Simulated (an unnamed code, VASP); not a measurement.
# Ta2Se: VASP beside the unnamed code

Wanted: the spread between two codes on one cell, functional and k mesh. The cell comes out of the VASP series on this material, whose earlier steps may have relaxed, scaled or displaced it; both programs get it as it stands.

Method: plane waves, with VASP 6.6.1 beside it; single point at r2SCAN, in the unnamed code.

## Step 1: The structure

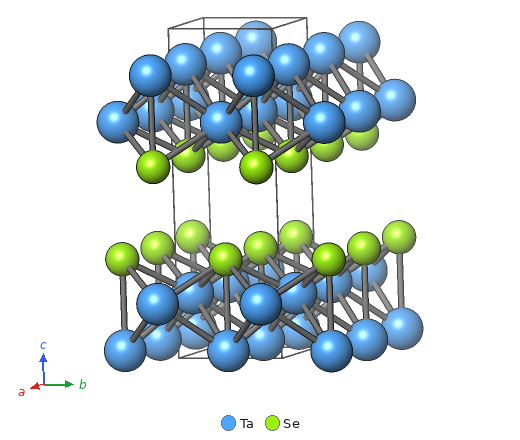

The starting structure, seen slightly off an axis (tantalum blue, selenium green). 3×2×1 cells are drawn. Some periodic images of atoms are drawn too.

Coordinates:

```
Ta Se
1.0
     3.38189    0.00000    0.00000
     0.00000    3.38189    0.00000
     0.00000    0.00000   10.26669
Ta Se
4 2
Cartesian
  1.6909 0.0000 7.8807
  0.0000 1.6909 2.3860
  1.6909 0.0000 0.7583
  0.0000 1.6909 9.5084
  1.6909 0.0000 3.6075
  0.0000 1.6909 6.6592
```

## Step 2: VASP: single point, r2SCAN

With cell and atoms fixed, the geometry can't cause a difference; cores, projectors, grids and the points listed under the comparison can.

Lines of VASP's logs that name or quote its potential files are left out.

Contents of INCAR:

```
SYSTEM = Ta2Se
PREC = Accurate
ENCUT = 400
EDIFF = 1E-06
NELM = 100
ISMEAR = -5
SIGMA = 0.05
LREAL = .FALSE.
ALGO = Normal
METAGGA = R2SCAN
LASPH = .TRUE.
NBANDS = 44
LORBIT = 11
LWAVE = .FALSE.
LCHARG = .FALSE.
KPAR = 4
NEDOS = 2001
```

Contents of POSCAR:

```
Ta2Se
1.0
    3.3818935819      0.0000000000      0.0000000000
    0.0000000000      3.3818935819      0.0000000000
    0.0000000000      0.0000000000     10.2666881989
Ta Se
4 2
Direct
    0.5000000000      0.0000000000      0.7676005595
    0.0000000000      0.5000000000      0.2323994405
    0.5000000000      0.0000000000      0.0738610002
    0.0000000000      0.5000000000      0.9261389998
    0.5000000000      0.0000000000      0.3513758601
    0.0000000000      0.5000000000      0.6486241399
```

Contents of KPOINTS:

```
Automatic mesh
0
Gamma
10 10 4
0 0 0
```

Potentials, in the order of the species: Ta_pv and Se (PBE family, release 64).

Started as:

```sh
mpirun -np 4 vasp_std
```

Numbers of over 12 decimals in the logs are rounded to 6 here.

What it wrote:

```text
[banner, memory and clock lines left out]
running    4 mpi-ranks, on    1 nodes
 distrk:  each k-point on    1 cores,    4 groups
 distr:  one band on    1 cores,    1 groups

 POSCAR found type information on POSCAR TaSe
 POSCAR found :  2 types and       6 ions
|                                                                             |
|               ----> ADVICE to this user running VASP <----                  |
|                                                                             |
|     You enforced a specific xc type in the INCAR file but a different       |
|     [... a line on the potential file left out ...]
|     I HOPE YOU KNOW WHAT YOU ARE DOING!                                     |
|                                                                             |

 LDA part: xc-table for (None), standard interpolation
 POSCAR, INCAR and KPOINTS ok, starting setup
 FFT: planning ... GRIDC
 FFT: planning ... GRID_SOFT
 FFT: planning ... GRID
 WAVECAR not read
 entering main loop
       N       E                     dE             d eps       ncg     rms          rms(c)
DAV:   1     0.296523974058E+03    0.29652E+03   -0.26311E+04  5560   0.107E+03
DAV:   2    -0.219413205826E+03   -0.51594E+03   -0.49607E+03  6320   0.345E+02
DAV:   3    -0.242871243117E+03   -0.23458E+02   -0.22894E+02  6672   0.709E+01
DAV:   4    -0.243269431093E+03   -0.39819E+00   -0.39641E+00  6600   0.916E+00
DAV:   5    -0.243275596816E+03   -0.61657E-02   -0.61636E-02  6628   0.104E+00    0.305E+01
DAV:   6    -0.226652301517E+03    0.16623E+02   -0.13279E+01  6512   0.260E+01    0.133E+01
DAV:   7    -0.226864495617E+03   -0.21219E+00   -0.89375E+00  6828   0.131E+01    0.750E+00
DAV:   8    -0.225994427409E+03    0.87007E+00   -0.23615E+00  6576   0.109E+01    0.153E+00
DAV:   9    -0.226063051084E+03   -0.68624E-01   -0.24651E-01  6272   0.256E+00    0.835E-01
DAV:  10    -0.226063405783E+03   -0.35470E-03   -0.89716E-03  6848   0.487E-01    0.362E-01
DAV:  11    -0.226063773700E+03   -0.36792E-03   -0.17725E-03  6920   0.199E-01    0.133E-01
DAV:  12    -0.226063788149E+03   -0.14449E-04   -0.23792E-04  6520   0.858E-02    0.368E-02
DAV:  13    -0.226063791721E+03   -0.35716E-05   -0.37353E-05  6368   0.314E-02    0.109E-02
DAV:  14    -0.226063786639E+03    0.50813E-05   -0.83475E-06  6444   0.141E-02    0.371E-03
DAV:  15    -0.226063785675E+03    0.96450E-06   -0.57185E-07  3252   0.401E-03
   1 F= -.22606379E+03 E0= -.22606379E+03  d E =0.000000E+00
|                                                                             |
|           W    W    AA    RRRRR   N    N  II  N    N   GGGG   !!!           |
|           W    W   A  A   R    R  NN   N  II  NN   N  G    G  !!!           |
|           W    W  A    A  R    R  N N  N  II  N N  N  G       !!!           |
|           W WW W  AAAAAA  RRRRR   N  N N  II  N  N N  G  GGG   !            |
|           WW  WW  A    A  R   R   N   NN  II  N   NN  G    G                |
|           W    W  A    A  R    R  N    N  II  N    N   GGGG   !!!           |
|                                                                             |
|     Tetrahedron method does not include variations of the Fermi             |
|     occupations, so forces and stress will be inaccurate. We suggest        |
|     using a different smearing scheme ISMEAR = 1 or 2 for metals in         |
|     relaxations.                                                            |
|                                                                             |
```

Parts of OUTCAR (step 2):

```text
ion  position               nearest neighbor table
   1  0.500  0.000  0.768-   6 2.69   6 2.69   6 2.69   6 2.69   4 2.89   4 2.89   4 2.89   4 2.89
                             3 3.14
   2  0.000  0.500  0.232-   5 2.69   5 2.69   5 2.69   5 2.69   3 2.89   3 2.89   3 2.89   3 2.89
                             4 3.14
   3  0.500  0.000  0.074-   4 2.83   4 2.83   4 2.83   4 2.83   5 2.85   2 2.89   2 2.89   2 2.89
                             2 2.89   1 3.14
   4  0.000  0.500  0.926-   3 2.83   3 2.83   3 2.83   3 2.83   6 2.85   1 2.89   1 2.89   1 2.89
                             1 2.89   2 3.14
   5  0.500  0.000  0.351-   2 2.69   2 2.69   2 2.69   2 2.69   3 2.85
   6  0.000  0.500  0.649-   1 2.69   1 2.69   1 2.69   1 2.69   4 2.85

  LATTYP: Found a simple tetragonal cell.
 ALAT       =     3.3818935819
 C/A-ratio  =     3.0357809760

 Subroutine GETGRP returns: Found 16 space group operations
 (whereof  8 operations were pure point group operations)

The static configuration has the point symmetry D_2d.
 The point group associated with its full space group is D_4h.

 Found     63 irreducible k-points:

   k-points           NKPTS =     63   k-points in BZ     NKDIM =     63   number of bands    NBANDS=     44

   dimension x,y,z NGX =    24 NGY =   24 NGZ =   70
   dimension x,y,z NGXF=    48 NGYF=   48 NGZF=  140

   ENCUT  =  400.0 eV  29.40 Ry    5.42 a.u.   5.52  5.52 16.74*2*pi/ulx,y,z

   NELECT =      56.0000    total number of electrons

 k-points in reciprocal lattice and weights: Automatic mesh
   0.00000000  0.00000000  0.00000000       0.003
   0.10000000  0.00000000  0.00000000       0.010
   0.20000000  0.00000000  0.00000000       0.010
   0.30000000  0.00000000  0.00000000       0.010
   0.40000000  0.00000000  0.00000000       0.010
   0.50000000  0.00000000  0.00000000       0.005
   0.10000000  0.10000000  0.00000000       0.010
   0.20000000  0.10000000  0.00000000       0.020
   0.30000000  0.10000000  0.00000000       0.020
[...]
0.50000000  0.40000000  0.50000000       0.010
   0.50000000  0.50000000  0.50000000       0.003

 average (electrostatic) potential at core
       1 -43.1478       2 -43.1478       3 -42.0714       4 -42.0714       5 -58.0652
       6 -58.0652

 E-fermi :   5.9466

 k-point     1 :       0.0000    0.0000    0.0000
  band No.  band energies     occupation
    ...
     23       2.9732      2.00000
     24       2.9732      2.00000
     25       4.8173      2.00000
     26       5.7497      2.00000
     27       6.1071      1.05005
     28       6.1071     -0.32842
     29       6.2244     -0.13538
     30       6.2244      0.00000
     31       6.6407      0.00000
     32       7.2636      0.00000
    ...

 k-point     2 :       0.1000    0.0000    0.0000
  band No.  band energies     occupation
    ...
     24       3.2181      2.00000
     25       4.9756      2.00000
     26       5.6510      2.00000
     27       5.6781      2.02533
     28       5.9446      0.90983
     29       5.9523      0.10169
     30       6.2329      0.00000
     31       6.9855      0.00000
     32       7.2414      0.00000
     33       7.3813      0.00000
    ...

 k-point     3 :       0.2000    0.0000    0.0000
  band No.  band energies     occupation
    ...
     24       3.6257      2.00000
     25       4.8482      2.00000
     26       4.8509      2.00000
     27       5.5019      2.00000
     28       5.7282      2.11541
     29       6.2067     -0.15621
     30       6.4054      0.00000
     31       6.7551      0.00000
     32       6.8186      0.00000
     33       7.0120      0.00000
    ...

  Total       -0.1056718     -0.1056718     -0.0752441      0.0000000      0.0000000     -0.0000000
  in kB       -1.4418481     -1.4418481     -1.0266748      0.0000000      0.0000000     -0.0000000
  external PRESSURE =      -1.3034570 kB  Pullay stress =       0.0000000 kB

  energy-cutoff  :      400.00
  volume of cell :      117.42
      direct lattice vectors                 reciprocal lattice vectors
     3.381893582  0.000000000  0.000000000     0.295692332  0.000000000  0.000000000
     0.000000000  3.381893582  0.000000000     0.000000000  0.295692332  0.000000000
     0.000000000  0.000000000 10.266688199     0.000000000  0.000000000  0.097402393

 POSITION                                       TOTAL-FORCE (eV/Angst)
 -----------------------------------------------------------------------------------
      1.69095      0.00000      7.88072        -0.000000     -0.000000     -0.048369
      0.00000      1.69095      2.38597         0.000000      0.000000      0.048369
      1.69095      0.00000      0.75831        -0.000000     -0.000000      0.095698
      0.00000      1.69095      9.50838        -0.000000     -0.000000     -0.095698
      1.69095      0.00000      3.60747        -0.000000     -0.000000     -0.047165
      0.00000      1.69095      6.65922         0.000000      0.000000      0.047165
 -----------------------------------------------------------------------------------
    total drift:                                0.000000      0.000000      0.000000

  FREE ENERGIE OF THE ION-ELECTRON SYSTEM (eV)
  ---------------------------------------------------
  free  energy   TOTEN  =      -226.0637856749 eV

  energy  without entropy=     -226.0637856749  energy(sigma->0) =     -226.06378567

 total charge
# of ion       s       p       d       tot
------------------------------------------
    1        0.325   6.158   2.372   8.855
    2        0.325   6.158   2.372   8.855
    3        0.362   6.185   2.404   8.950
    4        0.362   6.185   2.404   8.950
    5        1.461   2.424   0.068   3.953
    6        1.461   2.424   0.068   3.953
--------------------------------------------------
tot          4.297  29.532   9.687  43.516

[... 3 further parts left out ...]
```

The run ends at a pressure of -0.13 GPa, with forces up to 0.096 eV/Å.

## Step 3: unnamed code: single point, r2SCAN

The unnamed code runs on its default PAW (the set named soft_2) files.

The same cell, functional, mesh and smearing now go to the unnamed code, which takes its cutoff from its data sets.

Contents of input.yaml:

```yaml
crystal:
  lattice:
    - [3.3818935819, 0.0, 0.0]
    - [0.0, 3.3818935819, 0.0]
    - [0.0, 0.0, 10.2666881989]
  atoms:
    - { symbol: Ta, position: [0.5, 0.0, 0.7676005595] }
    - { symbol: Ta, position: [0.0, 0.5, 0.2323994405] }
    - { symbol: Ta, position: [0.5, 0.0, 0.0738610002] }
    - { symbol: Ta, position: [0.0, 0.5, 0.9261389998] }
    - { symbol: Se, position: [0.5, 0.0, 0.3513758601] }
    - { symbol: Se, position: [0.0, 0.5, 0.6486241399] }
hamiltonian:
  xc: r2scan
  pseudopotentials: { kind: paw }
kpoints:
  mp_grid: { grid: [10, 10, 4] }
scf:
  occupations: { method: tetrahedron }
output:
  forces: true
  stress: true
```

Started as:

```sh
dft run input.yaml --threads 4 --pin off --max-ram 9216MiB --backend cpu --events-out ev --progress --plain --runs-dir out
```

What it wrote:

```text
Warning: output.forces, output.stress, relax.cell or npt_langevin: where a Kohn–Sham band that disperses or a degenerate level is filled in part under the method tetrahedron, the forces or the stress that this run publishes need not agree with its energy (scf.occupations.method in the input reference, under Limitations); prefer a smearing scheme for the forces or the stress
Engine: dft, aarch64-unknown-linux-gnu
Pseudopotentials: kind: paw
Pseudopotential: Ta, paw, valence charge 13, recommended cutoff 500 eV (meta_gga), Ta.paw
Pseudopotential: Se, paw, valence charge 16, recommended cutoff 500 eV (meta_gga), Se.paw
Functional definition: r2SCAN
  parameter k0 = 0.174
  parameter k1 = 0.065
  parameter a1 = 4.9479
  exchange = r2scan_x(k0 = k0, k1 = k1, a1 = a1)
  correlation = r2scan_c
Crystal: 6 atoms, lattice volume = 117.422 Å³
Basis set: ecut = 500 eV, 2997 PW (Γ), exchange–correlation on 100×100×300 points (64 copies of the dense FFT grid, shifted against one another)
Bands: 51, of which v1, the nominal top of the filled ones, is band 42 counted from 1 (41 counted from 0)
Symmetry: 16 space group operations
Space group: P4/nmm (ITA 129), of the structure as read, at distance tolerance 4.9e-5 Å
k-points: 63 of 400
Non-local potential: Ta, projectors of the file, l = 0: 3, l = 1: 2, l = 2: 2, l = 3: 1
Non-local potential: Se, projectors of the file, l = 0: 2, l = 1: 2, l = 2: 3, l = 3: 1
PAW form: soft (Blöchl's): semilocal exchange-correlation on the pseudo side does not see the compensation charge
PAW frozen core: Ta, regenerated for the run's functional (the file was generated under x = pbe(κ = 0.804, μ = 0.219515), c = pbe(β = 0.066725))
PAW frozen core: Se, regenerated for the run's functional (the file was generated under x = pbe(κ = 0.804, μ = 0.219515), c = pbe(β = 0.066725))
PAW one-centre angular grid: Ta, 590 points (default); XC on 160 Gauss nodes
PAW one-centre angular grid: Se, 590 points (default); XC on 160 Gauss nodes
Initial density: superposition of atomic densities (neutral atoms: chi_scale 0, normalization atom), corrected by the library's trained network
Initial wavefunctions: pseudopotential atomic-orbital guess
Functional: x = r2scan, c = r2scan; τ floored in thin density (d = 2e-4 eV/Å³)
SCF iter   1: F=—  HF=-50736.578044 eV  |F-HF|=—  |Δ(HF+E_count)|=         —  Δρ=8.49e-3  dr2=1.83e-1  dr2_τ=8.60e-2  ethr=1.77e-3  ⟨swp⟩=6.4  Hψ=12023  notcnv=0
preconditioner: auto → Kerker (q_TF=auto, 2.580 Å⁻¹)  [metal: no gap  n_scr=28 (ndim 8)  ℏωp=19.4 eV  f_vac=0.017]
SCF iter   2: F=—  HF=-50736.679467 eV  |F-HF|=—  |Δ(HF+E_count)|=   1.01e-1  Δρ=5.22e-3  dr2=4.34e-2  dr2_τ=2.40e-3  ethr=2.18e-4  ⟨swp⟩=2.4  Hψ=4960  notcnv=0  defer=146
SCF iter   3: F=—  HF=-50736.684699 eV  |F-HF|=—  |Δ(HF+E_count)|=   5.23e-3  Δρ=1.75e-3  dr2=1.36e-2  dr2_τ=6.55e-4  ethr=5.17e-5  ⟨swp⟩=2.4  Hψ=4106  notcnv=0  defer=146
SCF iter   4: F=—  HF=-50736.684464 eV  |F-HF|=—  |Δ(HF+E_count)|=   2.36e-4  Δρ=5.74e-4  dr2=1.44e-3  dr2_τ=1.98e-5  ethr=1.61e-5  ⟨swp⟩=2.4  Hψ=4224  notcnv=0  defer=146
SCF iter   5: F=—  HF=-50736.684435 eV  |F-HF|=—  |Δ(HF+E_count)|=   2.86e-5  Δρ=2.08e-4  dr2=4.08e-4  dr2_τ=1.58e-5  ethr=1.71e-6  ⟨swp⟩=2.2  Hψ=4307  notcnv=0  defer=146
SCF iter   6: F=—  HF=-50736.684381 eV  |F-HF|=—  |Δ(HF+E_count)|=   5.38e-5  Δρ=8.70e-5  dr2=6.79e-5  dr2_τ=1.19e-6  ethr=4.86e-7  ⟨swp⟩=2.0  Hψ=5884  notcnv=0  defer=146
SCF iter   7: F=—  HF=-50736.684378 eV  |F-HF|=—  |Δ(HF+E_count)|=   3.53e-6  Δρ=4.46e-5  dr2=9.45e-6  dr2_τ=3.49e-7  ethr=8.08e-8  ⟨swp⟩=2.4  Hψ=4312  notcnv=0  defer=146
SCF iter   8: F=—  HF=-50736.684378 eV  |F-HF|=—  |Δ(HF+E_count)|=   2.60e-8  Δρ=1.93e-5  dr2=1.05e-6  dr2_τ=1.75e-8  ethr=1.13e-8  ⟨swp⟩=3.3  Hψ=5725  notcnv=0  defer=146
SCF iter   9: F=-50736.684378 eV  HF=-50736.684378 eV  |F-HF|=8.57e-9  |Δ(HF+E_count)|=   3.60e-7  Δρ=6.49e-6  dr2=7.08e-8  dr2_τ=3.10e-9  ethr=1.19e-10  ⟨swp⟩=6.9  Hψ=13820  notcnv=0
SCF 1 converged in 9 iterations: F = -50736.684378 eV  dr2 = 7.08e-8
  greatest PAW one-centre occupation: 1.000 electrons in one spin orbital (limit 2), on the Se atom at site 5 (counted from 0), in its partial waves of l = 2
SCF converged after 9 iterations
Stability not checked: this state was not tested for a lower state beside it, because cold or Methfessel-Paxton smearing, or corrected tetrahedra, fill the levels in a way that the test cannot read (fill_not_monotonic; see scf.lower_state_search)
Free energy (F): -50736.684378 eV
Harris-Foulkes:  -50736.684378 eV  (|F-HF|=8.57e-9)
Internal energy: -50736.683594 eV  (E = F + TS)
E sigma→0 (E₀):  -50736.684378 eV
Entropy (-TS):   -0.000785 eV (-0.131 meV/atom)
Fermi energy:    15.982878 eV
--- Per-component energies (eV) ---
  E_band       = -1236.109438
  E_kinetic    = 1708.970852
  E_local      = -7375.179994  (includes V_loc(G=0)·N_el)
  E_nonlocal   = -1130.469084
  E_hartree    = 3338.657991
  E_xc         = -1016.402990
  E_vxc        = -1102.348809  (∫ρ·V_xc dr)
  E_paw        = -37542.734038  (= ΣΔE_a)
  E_vpaw       = -69.426371  (= ΣTr[D̂ρ^β])
  E_aug_tail   = -0.000109  (compensation charges beyond the density's cutoff)
  E_vtau       = 55.032988  (kinetic-family band-sum trace: ∫τ·v_τ [+ j·A + Jᵃ·Aᵃ] dr)
  E_ewald      = -8712.971561
  E_core_change = -6.554662  (= ΣΔE_core)
  E_smearing   = -0.000785  (= −TS)
  E_closure    = 0.000000  (closes the sum)
  Σ components = -50736.684378   (vs F -50736.684378, Δ=0.00e0)
--- Forces (eV/Å), atoms counted from 1 ---
  atom   1  Ta     0.00000000     0.00000000    -0.03954873
  atom   2  Ta     0.00000000     0.00000000     0.03954873
  atom   3  Ta    -0.00000000     0.00000000     0.09878645
  atom   4  Ta    -0.00000000     0.00000000    -0.09878645
  atom   5  Se     0.00000000     0.00000000    -0.09281574
  atom   6  Se     0.00000000     0.00000000     0.09281574
  max |Σ_I F_I| component: 1.39e-17 eV/Å
--- Stress (GPa, compression-positive) ---
       -0.581091       0.000000       0.000000
        0.000000      -0.581091       0.000000
        0.000000       0.000000      -0.534397
  P = ⅓ Tr σ = -0.5655 GPa (-5.655 kbar)
--- Band table (eV; the first three rows and the last of 63) ---
  k-point 0: bands = [... 38 lower, 14.8453, 15.7898, 16.1397, 16.1397, 16.2574, 16.2574, 16.6840, 17.2991, ... 5 higher]
  k-point 1: bands = [... 38 lower, 14.8545, 15.7901, 16.1395, 16.1395, 16.2521, 16.2521, 16.6832, 16.9698, ... 5 higher]
  k-point 2: bands = [... 38 lower, 14.8638, 15.7904, 16.1393, 16.1393, 16.2469, 16.2469, 16.6824, 16.6872, ... 5 higher]
  k-point 62: bands = [... 38 lower, 13.9460, 13.9460, 15.3160, 15.3160, 17.0517, 17.0517, 19.0178, 19.0178, ... 5 higher]
```

The job ended after 16 s (4 threads of Arm Neoverse V1, shared host; peak memory 0.85 GiB; 62 s of CPU time).

Reading the cycles: dr2 is the Hartree energy of the density residual (eV), the measure of convergence; HF is the Harris–Foulkes estimate of the energy, which meets the free energy F at convergence.

The run ends at a pressure of -0.57 GPa, with forces up to 0.099 eV/Å.

## Step 4: Comparison

Known differences besides the PAW data sets themselves: VASP keeps PBE cores, the unnamed code makes them for the functional; the data sets hold 84 valence electrons in the unnamed code (default PAW (the set named soft_2) files) and 56 in VASP; the cutoff is 500 eV in the unnamed code and 400 eV in VASP. Total energies have different zeros and are not compared.

The two programs side by side:

| quantity | unnamed code | VASP | difference |
| --- | --- | --- | --- |
| pressure (GPa) | -0.57 | -0.13 | -0.44 |

Forces (eV/Å; atoms numbered as in POSCAR):

| atom | unnamed code x, y, z | VASP x, y, z |
| --- | --- | --- |
| Ta1 | 0.000, 0.000, -0.040 | 0.000, 0.000, -0.048 |
| Ta2 | 0.000, 0.000, 0.040 | 0.000, 0.000, 0.048 |
| Ta3 | 0.000, 0.000, 0.099 | 0.000, 0.000, 0.096 |
| Ta4 | 0.000, 0.000, -0.099 | 0.000, 0.000, -0.096 |
| Se5 | 0.000, 0.000, -0.093 | 0.000, 0.000, -0.047 |
| Se6 | 0.000, 0.000, 0.093 | 0.000, 0.000, 0.047 |

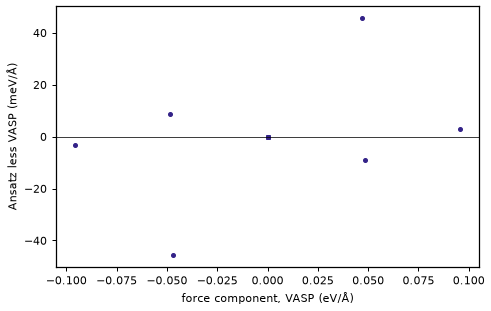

Difference of the force components against their size.

The forces differ by 16 meV/Å r.m.s., which is 39.8 % of the r.m.s. force of 0.04 eV/Å (both taken over all components).

## Step 5: What moves the difference

The difference is large enough to ask for its cause, so further runs change the set-up of one program at a time, as the table lists.

| run | r.m.s. force difference (meV/Å) |
| --- | --- |
| as above | 16 |
| cores kept as stored, as VASP does | 19 |
| unnamed code's larger PAW set (cutoff 640 eV) | 15 |

Wall times of the further runs, in the table's order: the unnamed code 18 s and the unnamed code 52 s, on 4 threads of Arm Neoverse V1, shared host.

[end of part 1 of 2]

[Lines on the potential files, build, host, timing and source positions are cut from VASP's logs without a mark.]

[Logs are printed without paths, hosts, clocks, repeated set-up lines and the standing remarks that a program may print on its own settings, such as how far it seeks lower states.]

[Hosts, paths, dates, database ids (printed as entryN), source tags and the programs' standing remarks are cut or masked in the printed files.]
